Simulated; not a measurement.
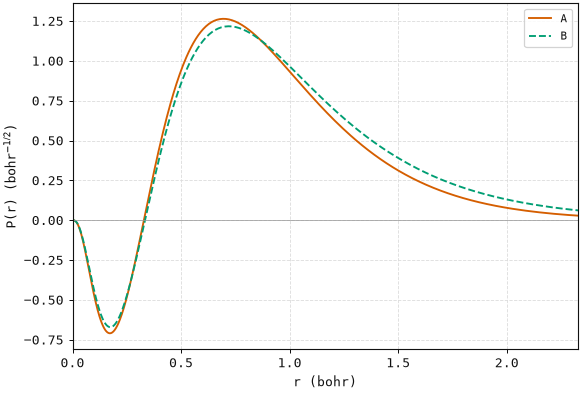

Two charge states of caesium were computed: Cs³⁺ in [Kr] 4d10 5s1 5p5 (high spin); Cs¹⁰⁺ in [Ar] 3d9 4s2 4p6 4d10 (high spin). Computed with the in-house radial solver: scalar-relativistic Kohn-Sham, r2SCAN, spin-polarised, spherical densities, finite nucleus.

The plot shows P(r) = r R(r) of the 4d down orbital in both runs (large components where relativistic).

Question: Which curve belongs to which run?

Answer: A is Cs¹⁰⁺ in [Ar] 3d9 4s2 4p6 4d10 (high spin) (⟨r⟩ = 0.781 bohr, eigenvalue −229.8 eV); B is Cs³⁺ in [Kr] 4d10 5s1 5p5 (high spin) (⟨r⟩ = 0.831 bohr, eigenvalue −106.3 eV). Fewer electrons screen less, so the orbital shrinks.

Of two timed runs behind this, the shorter took 0.16 s of wall time and the longer 0.17 s, on one thread (processor not recorded).
